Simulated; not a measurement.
## Geometry relaxation of HBr

System: HBr.
Method: RKS PBE0-D4/def2-TZVP.

Figures and captions count atoms from 1; the log counts them from 0 in places.

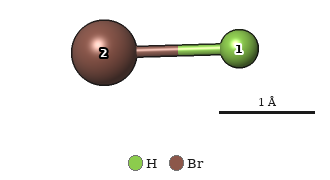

The input geometry (ball-and-stick view, seen at a tilt; atoms are numbered from 1 in the order of the input). Bond lengths as drawn: Br–H 1.42 Å.

Summary:

```tsv
quantity	value
outcome	converged
total energy	−70054.5783 eV
mean-field energy	−70054.5728 eV
dispersion energy	−0.0055 eV
SCF solution under orbital rotations	stable
largest force (length of the vector) at the end	under 0.001 eV/Å
dipole moment	0.95 D
hardware	4 threads of Arm Neoverse V2, 23 GiB of memory available, shared host
wall time	0.75 s (CPU time 2.2 s)
peak memory	0.49 GiB
```

Input:
```yaml
crystal:
  periodic: [false, false, false]
  atoms:
    - {symbol: H, position_ang: [0.390760, 0.961379, -2.225118]}
    - {symbol: Br, position_ang: [1.173891, 2.148143, -2.312383]}
basis:
  gaussian: {orbitals: def2-TZVP}
hamiltonian: {xc: pbe0, dispersion: d4}
relax: {f_tol: 0.005, max_steps: 200}
```

Launch command:
```bash
dft run in.yaml --threads 4 --pin off --events-out ev --progress --plain --max-ram 9574MiB
```

What the program printed:
```
Functional definition: PBE0
  name "PBE0"
  cite "Adamo & Barone, J. Chem. Phys. 110, 6158 (1999) doi:10.1063/1.478522"
  cite "Perdew, Burke & Ernzerhof, Phys. Rev. Lett. 77, 3865 (1996) doi:10.1103/PhysRevLett.77.3865"
  parent pbe
  parameter a = 0.25
  parameter kappa = 0.804
  parameter beta = 0.06672455060314922
  exchange = (1 - a)*pbe_x(kappa = kappa, mu = beta*pi^2/3) + a*exact_x
  correlation = pbe_c(beta = beta)
457 factors; their error is unknown
mean field evaluation 1: about -70054.0299 eV, gradient 6.5e0 eV
mean field evaluation 2: about -70054.0953 eV, gradient 3.6e0 eV
mean field evaluation 4: about -70054.1322 eV, gradient 7.0e-2 eV
mean field evaluation 8: about -70054.5726 eV, gradient 6.9e-3 eV
mean field -70054.57257454 eV, -2574.4580574195 hartree, gradient 2.1e-5 eV, S^2 0.000000; 0 other end points of the search recorded, 0 dependent functions left out
the calculation of the forces begins
reference -70054.57259182 eV, -2574.4580580546 hartree; 18, 18 occupied and 36, 36 virtual orbitals, 457 factors
relax step   1: F+E_penalty+E_count = -70054.57809518 eV  Δ(F+E_penalty+E_count) = +0.000e0 eV  max|allowed force component| = 8.578e-2 eV/Å  Δτ_max = 0.0000 Å  (23 SCF iters, accepted)
these checks for a lower state are left out or cut short: starts, cluster_reference, orbital_swaps, neighbouring_geometries, increment
457 factors; their error is unknown
mean field evaluation 16: about -70054.1322 eV, gradient 1.4e-4 eV
mean field -70054.57277538 eV, -2574.4580648005 hartree, gradient 9.2e-6 eV, S^2 0.000000; 0 other end points of the search recorded, 0 dependent functions left out
the calculation of the forces begins
reference -70054.57279266 eV, -2574.4580654354 hartree; 18, 18 occupied and 36, 36 virtual orbitals, 457 factors
relax step   2: F+E_penalty+E_count = -70054.57829494 eV  Δ(F+E_penalty+E_count) = -1.998e-4 eV  max|allowed force component| = 1.536e-2 eV/Å  Δτ_max = 0.0016 Å  (29 SCF iters, accepted)
these checks for a lower state are left out or cut short: starts, cluster_reference, orbital_swaps, neighbouring_geometries, increment
457 factors; their error is unknown
mean field -70054.57278216 eV, -2574.4580650494 hartree, gradient 9.1e-6 eV, S^2 0.000000; 0 other end points of the search recorded, 0 dependent functions left out
the calculation of the forces begins
reference -70054.57279944 eV, -2574.4580656843 hartree; 18, 18 occupied and 36, 36 virtual orbitals, 457 factors
relax step   3: F+E_penalty+E_count = -70054.57830148 eV  Δ(F+E_penalty+E_count) = -6.538e-6 eV  max|allowed force component| = 5.311e-5 eV/Å  Δτ_max = 0.0004 Å  (30 SCF iters, accepted)
457 factors; their error is unknown
mean field evaluation 32: about -70054.1322 eV, gradient 1.2e-4 eV
```

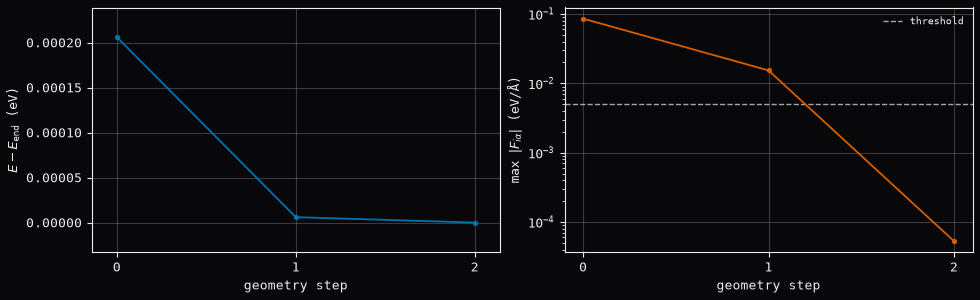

Progress of the relaxation, step by step (the first geometry is step 0 here and step 1 in the log). The energy falls by next to nothing (0.0 eV) in 2 geometry steps. Largest force component: 0.086 eV/Å at the start, under 0.0001 eV/Å at the end. No atom moves by more than 0.005 Å after the best rigid fit.

```
mean field -70054.57278216 eV, -2574.4580650494 hartree, gradient 9.1e-6 eV, S^2 0.000000; 1 other end points of the search recorded, 0 dependent functions left out
the calculation of the forces begins
reference -70054.57279944 eV, -2574.4580656843 hartree; 18, 18 occupied and 36, 36 virtual orbitals, 457 factors
Total energy: -70054.57831875 eV, -2574.4582685156 hartree
Atom 0 at     0.391858     0.963043    -2.225240 Å, force    -0.000035    -0.000053     0.000004 eV/Å
Atom 1 at     1.172793     2.146479    -2.312261 Å, force     0.000035     0.000053    -0.000004 eV/Å
Dipole moment:    -0.109035    -0.165233     0.012150 e Å
```

Trajectory as extended XYZ (Å, eV, eV/Å), 3 frames, from step=1 to step=3:
```
2
Properties=species:S:1:pos:R:3:forces:R:3 step=1 energy=-70054.57810
H     0.3908    0.9614   -2.2251    0.0566   0.0858  -0.0063
Br    1.1739    2.1481   -2.3124   -0.0566  -0.0858   0.0063
2
Properties=species:S:1:pos:R:3:forces:R:3 step=2 energy=-70054.57829
H     0.3917    0.9627   -2.2252    0.0101   0.0154  -0.0011
Br    1.1730    2.1468   -2.3123   -0.0101  -0.0154   0.0011
2
Properties=species:S:1:pos:R:3:forces:R:3 step=3 energy=-70054.57830
H     0.3919    0.9630   -2.2252    0.0000  -0.0001   0.0000
Br    1.1728    2.1465   -2.3123    0.0000   0.0001   0.0000
```

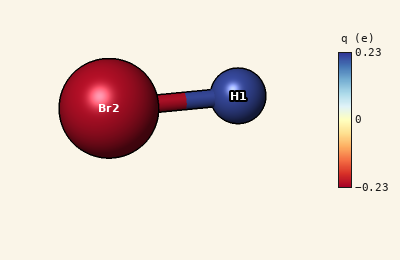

Mulliken charges, as the colour of each atom (ball-and-stick view, seen at a tilt; atoms are numbered from 1 in the order of the input). By element: H +0.22 and Br −0.22 e.
